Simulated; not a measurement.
Au⁺ (Z = 79, 78 electrons); electrons: [Xe] 4f14 5d10. Theory: scalar-relativistic Kohn-Sham, PBEsol, spin-polarised, spherical densities, finite nucleus (computed with the in-house radial solver).

```
Z 79
configuration [Xe] 4f14 5d10
relativity scalar-relativistic
functional pbe_sol,pbe_sol
spin polarised
nucleus finite rms 5.4371 fm
c 137.035999084
```

Wanted: the number of electrons inside radius r (solid) and the radial density 4πr²ρ (dashed).

The count levels off at 78 electrons. Half of them lie within 0.375 bohr, 90 % within 1.31 bohr and 99 % within 2.62 bohr. The radial density has minima at 0.0218, 0.0928 and 0.267 bohr, where the count stands at 1.9, 11.0 and 30.1; these part the shells that the density resolves.

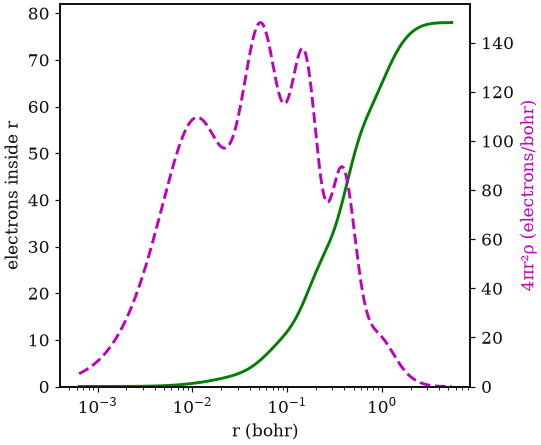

The run behind this took 0.34 s of wall time on one thread (processor not recorded).
